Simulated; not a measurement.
# LaSb: bands on a fine mesh, and optics

What do the bands imply for light and for carriers? Levels are solved on a fine mesh after the ground state. Runs: cell and atoms relaxed (PAW); reference run (PAW and LAPW).

Computed with an electronic-structure code (DFT PBEsol, frozen-core PAW and all-electron LAPW, scalar-relativistic unless said, unless a step's input says otherwise).

**What is known from experiment.**

Shubnikov–de Haas oscillations in single crystals grown from tin flux give the extremal areas of the Fermi surface. For the field along [001], the two lowest frequencies are 210.4 and 430.8 T at 1.8 K [1]. A second study, at 2.5 K, finds 212 T for the electron pocket at X and 430 T for the smaller hole pocket at Γ, the latter from a fit to the angle dependence [2]. The two sets agree to within 1%. A similar fit gives the larger hole pocket a minimum of 890 T, for the field along [011] [2]. Spin–orbit coupling splits the Sb 5p states at Γ by several tenths of an eV, so a calculation must include it before its hole pockets are compared with these frequencies.

Soft-x-ray photoemission at 40 K, on a Bridgman crystal cleaved along (100), places the bottom of the La 5d conduction band at X 0.25–0.3 eV below the Fermi level, and the nearly flat top Sb 5p band there at about 0.5 eV [3]. The source concludes that these bands do not cross. In normal-emission spectra presumed to be of LaSb, a valence band disperses from about 0.5 eV near Γ to about 2.5 eV midway between Γ and X, and returns towards 2 eV near X [3]. Raman spectra at 5 K show a broad peak near 18 meV, assigned to phonons because CeSb shows it too [4]. Since first-order Raman scattering is forbidden in ideal rock salt, this peak is better compared with a phonon density of states than with a zone-centre mode.

Sources

[1] "Presence of Exotic Electronic Surface States in LaBi and LaSb" (2016, arXiv:1607.04178)
[2] "Separation of Electron and Hole Dynamics in the Semimetal LaSb" (2017, arXiv:1708.05416)
[3] "Three-dimensional band structure of LaSb and CeSb:Absence of band inversion" (2017, arXiv:1707.05100)
[4] "Multipole polaron in the devil's staircase of CeSb" (2021, arXiv:2105.11772)

This is context; the session makes no direct comparison.

## (1) Starting point

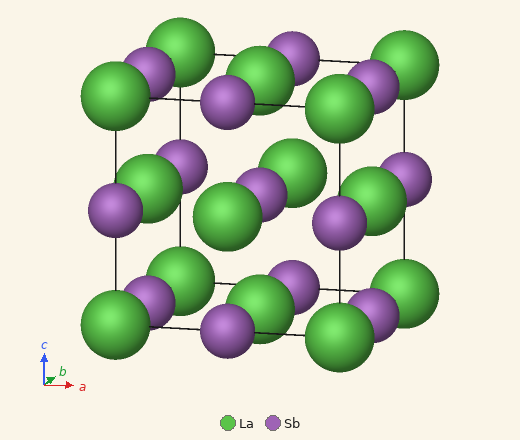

The starting structure, seen slightly off an axis (lanthanum green, antimony purple). Atoms on the faces are drawn again on the opposite ones. The cell drawn here is the conventional one.

As a file:

```cif
data_structure
_symmetry_space_group_name_H-M 'P 1'
_symmetry_Int_Tables_number 1
_cell_length_a 4.5891
_cell_length_b 4.5891
_cell_length_c 4.5891
_cell_angle_alpha 60.000
_cell_angle_beta 60.000
_cell_angle_gamma 60.000
_cell_volume 68.34
loop_
_atom_site_label
_atom_site_type_symbol
_atom_site_fract_x
_atom_site_fract_y
_atom_site_fract_z
_atom_site_occupancy
La1 La 0.00000 0.00000 0.00000 1
Sb1 Sb 0.50000 0.50000 0.50000 1
```

Cartesian axes are those of the input's lattice vectors. The structure goes back to a database entry.

## (2) Cell and atoms relaxed, PAW

input.yaml reads:

```yaml
crystal:
  lattice:
    - [0.0, 3.245, 3.245]
    - [3.245, 0.0, 3.245]
    - [3.245, 3.245, 0.0]
  atoms:
    - { symbol: La, position: [0.0, 0.0, 0.0] }
    - { symbol: Sb, position: [0.5, 0.5, 0.5] }
kpoints:
  mp_grid: { grid: [8, 8, 8] }
scf:
  occupations: { method: fermi_dirac, width: 0.1 }
hamiltonian:
  xc: pbesol
  pseudopotentials: { kind: paw }
relax:
  f_tol: 0.002
  max_steps: 80
  cell: {}
output:
  forces: true
  stress: true
```

Run with:

```bash
dft run input.yaml --threads 1 --pin off --max-ram 3072MiB --backend cpu --events-out ev --progress --plain --runs-dir out
```

The program printed:

```text
Engine: dft
Pseudopotentials: kind: paw
Pseudopotential: La, paw, valence charge 11, recommended cutoff 420 eV (normal), La.paw
Pseudopotential: Sb, paw, valence charge 15, recommended cutoff 420 eV (normal), Sb.paw
Functional definition: PBEsol
  exchange = pbesol_x
  correlation = pbesol_c
Crystal: 2 atoms, lattice volume = 68.340 Å³
Basis set: ecut = 420 eV, 1363 PW (Γ), exchange–correlation on 64×64×64 points (8 copies of the dense FFT grid, shifted against one another)
Bands: 17, of which v1, the nominal top of the filled ones, is band 13 counted from 1 (12 counted from 0)
Symmetry: 48 space group operations
Space group: Fm-3m (ITA 225), of the structure as read, at distance tolerance 4.1e-5 Å
k-points: 29 of 512
Non-local potential: La, projectors of the file, l = 0: 3, l = 1: 2, l = 2: 2, l = 3: 3
Non-local potential: Sb, projectors of the file, l = 0: 2, l = 1: 2, l = 2: 2, l = 3: 2
PAW form: soft (Blöchl's): semilocal exchange-correlation on the pseudo side does not see the compensation charge
PAW frozen core: La, regenerated for the run's functional, and the local potential with it (the file was generated under x = pbe(κ = 0.804, μ = 0.2195149727645171), c = pbe(β = 0.06672455060314922))
PAW frozen core: Sb, regenerated for the run's functional, and the local potential with it (the file was generated under x = pbe(κ = 0.804, μ = 0.2195149727645171), c = pbe(β = 0.06672455060314922))
PAW one-centre angular grid: La, 590 points (default); XC on 64 Gauss nodes
PAW one-centre angular grid: Sb, 590 points (default); XC on 64 Gauss nodes
Initial density: superposition of atomic densities (neutral atoms: chi_scale 0, normalization atom), corrected by the library's trained network
Initial wavefunctions: pseudopotential atomic-orbital guess
Functional: x = pbesol(κ = 0.804, μ = 0.12345679012345678), c = pbesol(β = 0.046)
SCF iter   1: F=—  HF=-12571.874095 eV  |F-HF|=—  |Δ(HF+E_count)|=         —  Δρ=2.09e-3  dr2=2.88e-3  ethr=1.77e-3  ⟨swp⟩=4.8  Hψ=2099  notcnv=0
preconditioner: auto → none  [insulator: Δε(μ)=0.295 eV  Ē_g=10.600 eV  σ=0.100 eV  W_gap=0.59  n_scr=14 (ndim 8)  ℏωp=16.8 eV  f_vac=0.000  D(μ)=0.29/eV (n_scr^D=0)  ε∞_Penn≈3.5]
SCF iter   2: F=—  HF=-12571.872287 eV  |F-HF|=—  |Δ(HF+E_count)|=   1.81e-3  Δρ=1.17e-3  dr2=8.75e-4  ethr=1.11e-5  ⟨swp⟩=2.6  Hψ=1262  notcnv=0
SCF iter   3: F=—  HF=-12571.872215 eV  |F-HF|=—  |Δ(HF+E_count)|=   7.15e-5  Δρ=4.48e-4  dr2=1.75e-4  ethr=3.37e-6  ⟨swp⟩=2.0  Hψ=855  notcnv=0
SCF iter   4: F=—  HF=-12571.872194 eV  |F-HF|=—  |Δ(HF+E_count)|=   2.10e-5  Δρ=1.65e-4  dr2=9.38e-6  ethr=6.73e-7  ⟨swp⟩=2.1  Hψ=634  notcnv=0
SCF iter   5: F=—  HF=-12571.872198 eV  |F-HF|=—  |Δ(HF+E_count)|=   4.07e-6  Δρ=5.86e-5  dr2=3.68e-6  ethr=3.61e-8  ⟨swp⟩=2.0  Hψ=869  notcnv=0
SCF iter   6: F=—  HF=-12571.872197 eV  |F-HF|=—  |Δ(HF+E_count)|=   1.39e-6  Δρ=1.08e-5  dr2=1.07e-7  ethr=1.42e-8  ⟨swp⟩=2.0  Hψ=842  notcnv=0
SCF iter   7: F=-12571.872197 eV  HF=-12571.872197 eV  |F-HF|=2.12e-9  |Δ(HF+E_count)|=   3.60e-8  Δρ=2.79e-6  dr2=2.30e-9  ethr=3.85e-10  ⟨swp⟩=4.9  Hψ=1791  notcnv=0
SCF 1 converged in 7 iterations: F = -12571.872197 eV  dr2 = 2.30e-9
relax step   1: F+E_penalty+E_count = -12571.87219686 eV  Δ(F+E_penalty+E_count) = +0.000e0 eV  max|allowed force component| = 4.717e-29 eV/Å  Δτ_max = 0.0000 Å  P = -0.966 GPa  Ω = 68.340 Å³  (7 SCF iters, dr2 threshold 1.00e-7 eV, accepted)
Crystal: 2 atoms, lattice volume = 66.377 Å³
Basis set: ecut = 420 eV, 1291 PW (Γ), exchange–correlation on 64×64×64 points (8 copies of the dense FFT grid, shifted against one another)
Initial density: handed on by an earlier stage of this run
Initial wavefunctions: those handed on with the density
iter 1 solved again at ethr=6.59e-6 eV; its pass at ethr=3.10e-3 eV (dr2=1.71e-3 eV) is discarded
SCF iter   1: F=—  HF=-12571.875087 eV  |F-HF|=—  |Δ(HF+E_count)|=         —  Δρ=1.16e-3  dr2=2.07e-3  ethr=6.59e-6  ⟨swp⟩=2.2  Hψ=4150  notcnv=0
preconditioner: auto → none  [insulator: Δε(μ)=0.305 eV  Ē_g=10.615 eV  σ=0.100 eV  W_gap=0.59  n_scr=14 (ndim 8)  ℏωp=17.1 eV  f_vac=0.000  D(μ)=0.31/eV (n_scr^D=0)  ε∞_Penn≈3.6]
SCF iter   2: F=—  HF=-12571.874491 eV  |F-HF|=—  |Δ(HF+E_count)|=   5.96e-4  Δρ=6.04e-4  dr2=3.76e-4  ethr=6.59e-6  ⟨swp⟩=2.8  Hψ=930  notcnv=0
SCF iter   3: F=—  HF=-12571.874383 eV  |F-HF|=—  |Δ(HF+E_count)|=   1.08e-4  Δρ=2.11e-4  dr2=2.40e-5  ethr=1.45e-6  ⟨swp⟩=2.9  Hψ=888  notcnv=0
SCF iter   4: F=—  HF=-12571.874375 eV  |F-HF|=—  |Δ(HF+E_count)|=   8.25e-6  Δρ=4.84e-5  dr2=1.22e-6  ethr=9.22e-8  ⟨swp⟩=2.0  Hψ=609  notcnv=0
SCF iter   5: F=-12571.874375 eV  HF=-12571.874375 eV  |F-HF|=7.49e-10  |Δ(HF+E_count)|=   4.37e-8  Δρ=7.60e-6  dr2=2.59e-8  ethr=7.69e-10  ⟨swp⟩=4.9  Hψ=1998  notcnv=0
SCF 2 converged in 5 iterations: F = -12571.874375 eV  dr2 = 2.59e-8
relax step   2: F+E_penalty+E_count = -12571.87437454 eV  Δ(F+E_penalty+E_count) = -2.178e-3 eV  max|allowed force component| = 2.386e-29 eV/Å  Δτ_max = 0.0000 Å  P = +0.683 GPa  Ω = 66.377 Å³  energy of the carried Pulay correction = +1.882e-4 eV  (5 SCF iters, dr2 threshold 2.00e-7 eV, accepted)
Crystal: 2 atoms, lattice volume = 67.176 Å³
iter 1 solved again at ethr=5.31e-7 eV; its pass at ethr=3.10e-3 eV (dr2=1.38e-4 eV) is discarded
SCF iter   1: F=—  HF=-12571.876065 eV  |F-HF|=—  |Δ(HF+E_count)|=         —  Δρ=4.84e-4  dr2=3.72e-4  ethr=5.31e-7  ⟨swp⟩=3.1  Hψ=4248  notcnv=0
eigensolver tolerance schedule calibrated: the retry pair's looser diagonalisation under-reported the residual by θ = 0.63 (0.17/decade); ethr = c·dr2/N_el runs at the constant in force after the calibration composes with the one it found (an armed cap, an earlier calibration), c = 3.6e-2
preconditioner: auto → none  [insulator: Δε(μ)=0.297 eV  Ē_g=10.609 eV  σ=0.100 eV  W_gap=0.59  n_scr=14 (ndim 8)  ℏωp=17.0 eV  f_vac=0.000  D(μ)=0.29/eV (n_scr^D=0)  ε∞_Penn≈3.6]
SCF iter   2: F=—  HF=-12571.875959 eV  |F-HF|=—  |Δ(HF+E_count)|=   1.06e-4  Δρ=2.54e-4  dr2=6.93e-5  ethr=5.13e-7  ⟨swp⟩=2.9  Hψ=925  notcnv=0
SCF iter   3: F=—  HF=-12571.875937 eV  |F-HF|=—  |Δ(HF+E_count)|=   2.23e-5  Δρ=8.59e-5  dr2=4.15e-6  ethr=9.57e-8  ⟨swp⟩=2.2  Hψ=886  notcnv=0
SCF iter   4: F=—  HF=-12571.875936 eV  |F-HF|=—  |Δ(HF+E_count)|=   7.55e-7  Δρ=2.10e-5  dr2=2.38e-7  ethr=5.73e-9  ⟨swp⟩=2.1  Hψ=647  notcnv=0
SCF iter   5: F=-12571.875936 eV  HF=-12571.875936 eV  |F-HF|=1.42e-10  |Δ(HF+E_count)|=   1.34e-8  Δρ=3.35e-6  dr2=5.48e-9  ethr=2.76e-10  ⟨swp⟩=4.2  Hψ=1755  notcnv=0
SCF 3 converged in 5 iterations: F = -12571.875936 eV  dr2 = 5.48e-9
relax step   3: F+E_penalty+E_count = -12571.87593590 eV  Δ(F+E_penalty+E_count) = -1.561e-3 eV  max|allowed force component| = 1.952e-29 eV/Å  Δτ_max = 0.0000 Å  P = -0.019 GPa  Ω = 67.176 Å³  energy of the carried Pulay correction = +1.110e-4 eV  (5 SCF iters, dr2 threshold 2.00e-7 eV, accepted)
Initial wavefunctions: pseudopotential atomic-orbital guess (no wavefunctions were taken with the density)
iter 1 solved again at ethr=9.14e-7 eV; its pass at ethr=3.10e-3 eV (dr2=2.38e-4 eV) is discarded
SCF iter   1: F=—  HF=-12571.875817 eV  |F-HF|=—  |Δ(HF+E_count)|=         —  Δρ=1.12e-5  dr2=1.34e-8  ethr=9.14e-7  ⟨swp⟩=3.0  Hψ=3695  notcnv=0
eigensolver tolerance schedule: the retry pair's looser diagonalisation over-reported the residual by 17730.79 of it (diagonalisation noise at an unbounded share of the residual, at the tolerance the schedule requests for it); recorded, not acted on — ethr = c·dr2/N_el stays at c = 1.0e-1
preconditioner: auto → none  [insulator: Δε(μ)=0.298 eV  Ē_g=10.605 eV  σ=0.100 eV  W_gap=0.59  n_scr=14 (ndim 8)  ℏωp=17.0 eV  f_vac=0.000  D(μ)=0.30/eV (n_scr^D=0)  ε∞_Penn≈3.6]
SCF iter   2: F=—  HF=-12571.875815 eV  |F-HF|=—  |Δ(HF+E_count)|=   2.19e-6  Δρ=6.16e-6  dr2=1.76e-8  ethr=5.16e-11  ⟨swp⟩=3.6  Hψ=1288  notcnv=0
SCF iter   3: F=—  HF=-12571.875815 eV  |F-HF|=—  |Δ(HF+E_count)|=  6.77e-10  Δρ=3.66e-6  dr2=1.24e-9  ethr=5.16e-11  ⟨swp⟩=2.0  Hψ=625  notcnv=0
SCF iter   4: F=—  HF=-12571.875815 eV  |F-HF|=—  |Δ(HF+E_count)|=   3.63e-9  Δρ=9.41e-7  dr2=1.42e-9  ethr=4.76e-12  ⟨swp⟩=2.7  Hψ=960  notcnv=0
SCF iter   5: F=—  HF=-12571.875815 eV  |F-HF|=—  |Δ(HF+E_count)|=  3.75e-10  Δρ=3.59e-7  dr2=1.85e-10  ethr=4.76e-12  ⟨swp⟩=2.0  Hψ=608  notcnv=0
SCF iter   6: F=-12571.875815 eV  HF=-12571.875815 eV  |F-HF|=3.64e-12  |Δ(HF+E_count)|=  5.09e-11  Δρ=3.45e-8  dr2=2.14e-12  ethr=1.00e-12  ⟨swp⟩=5.0  Hψ=2608  notcnv=0
SCF 4 converged in 6 iterations: F = -12571.875815 eV  dr2 = 2.14e-12
relax step   4: F+E_penalty+E_count = -12571.87581471 eV  Δ(F+E_penalty+E_count) = +1.212e-4 eV  max|allowed force component| = 3.004e-29 eV/Å  Δτ_max = 0.0000 Å  P = -0.018 GPa  Ω = 67.176 Å³  stress off target by 1.77e-2 GPa  SCF on the basis re-selected at this cell (its energy is not comparable with the rows above)  (6 SCF iters)
basis re-selected at this cell: Δ(F+E_penalty+E_count) = +1.212e-4 eV, ΔP = +0.001 GPa vs the last step (what re-selecting the basis moved, of the pressure what is left beyond the Pulay correction that the steps carried, after the strain that the cell walked since its last selection, with what the two solves' SCF thresholds leave and, on support functions, any second-order correction that the steps lacked; it is no measure of the basis error at this ecutwfc). This SCF's stress stands 1.77e-2 GPa from its target on what of the cell is left free (relax.cell.stress_tol is 5.00e-2 GPa) and its largest allowed force component is 3.00e-29 eV/Å (relax.f_tol is 2.00e-3 eV/Å): within both
SCF converged after 6 iterations
Free energy (F): -12571.875815 eV
Harris-Foulkes:  -12571.875815 eV  (|F-HF|=3.64e-12)
Internal energy: -12571.864402 eV  (E = F + TS)
E sigma→0 (E₀):  -12571.870108 eV
Entropy (-TS):   -0.011413 eV (-5.707 meV/atom)
Fermi energy:    9.721026 eV
--- Per-component energies (eV) ---
  E_band       = -210.309030
  E_kinetic    = 400.254931
  E_local      = -2048.790088  (includes V_loc(G=0)·N_el)
  E_nonlocal   = 462.440505
  E_hartree    = 891.166259
  E_xc         = -276.103010
  E_vxc        = -244.267689  (∫ρ·V_xc dr)
  E_paw        = -9830.127412  (= ΣΔE_a)
  E_vpaw       = -562.279260  (= ΣTr[D̂ρ^β])
  E_aug_tail   = -0.000002  (compensation charges beyond the density's cutoff)
  E_ewald      = -2171.206951
  E_core_change = 0.501366  (= ΣΔE_core)
  E_smearing   = -0.011413  (= −TS)
  E_closure    = 0.000000  (closes the sum)
  Σ components = -12571.875815   (vs F -12571.875815, Δ=0.00e0)
--- Forces (eV/Å), atoms counted from 1 ---
  atom   1  La    -0.00000000     0.00000000    -0.00000000
  atom   2  Sb     0.00000000     0.00000000     0.00000000
  max |Σ_I F_I| component: 5.77e-29 eV/Å
--- Stress (GPa, compression-positive) ---
       -0.017662      -0.000000      -0.000000
       -0.000000      -0.017662      -0.000000
        0.000000      -0.000000      -0.017662
  P = ⅓ Tr σ = -0.0177 GPa (-0.177 kbar)
--- Relaxed structure (3 steps of the walk, 3 accepted, 1 SCFs on fresh bases) ---
  F+E_penalty+E_count = -12571.87581471 eV   max|allowed force component| = 3.004e-29 eV/Å   (the final SCF, on the basis selected at the relaxed cell)
  cell:  # Å, volume = 67.1758 Å³
    - [2.038148813158236e-34, 3.22647013903209, 3.22647013903209]
    - [3.22647013903209, -3.5667604230269123e-34, 3.22647013903209]
    - [3.22647013903209, 3.22647013903209, -4.58583482960603e-34]
  atoms:
    - { symbol: La, position: [-5.2550091573891965e-36, 8.346191014712217e-36, 5.873245528839405e-36] }
    - { symbol: Sb, position: [0.5, 0.5, 0.5] }
```

Wall time 10 s (1 thread of Arm Neoverse V1, shared host); peak memory 0.36 GiB.

Relaxation path:

| step | energy from step 1 (eV/cell) | largest force component (eV/Å) | pressure (GPa) | volume (Å³) |
| --- | --- | --- | --- | --- |
| 1 | 0.0000 | 0.0000 | -0.97 | 68.34 |
| 2 | -0.0022 | 0.0000 | 0.68 | 66.38 |
| 3 | -0.0037 | 0.0000 | -0.02 | 67.18 |
| 4 | -0.0036 | 0.0000 | -0.02 | 67.18 |

Step 1 is the start. Step 4 repeats the geometry before on a plane-wave basis chosen anew for that cell, so the energy can jump there without any move; the table keeps such jumps.

| input's cell | before | after | change |
| --- | --- | --- | --- |
| a (Å) | 4.589 | 4.563 | -0.6 % |
| b (Å) | 4.589 | 4.563 | -0.6 % |
| c (Å) | 4.589 | 4.563 | -0.6 % |
| volume (Å³/atom) | 34.17 | 33.59 | -1.7 % |

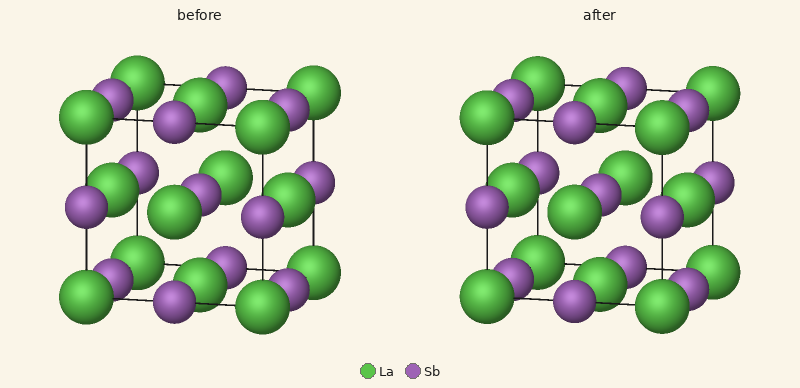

Before and after, at one scale.

(Part 1 of 3 ends here.)
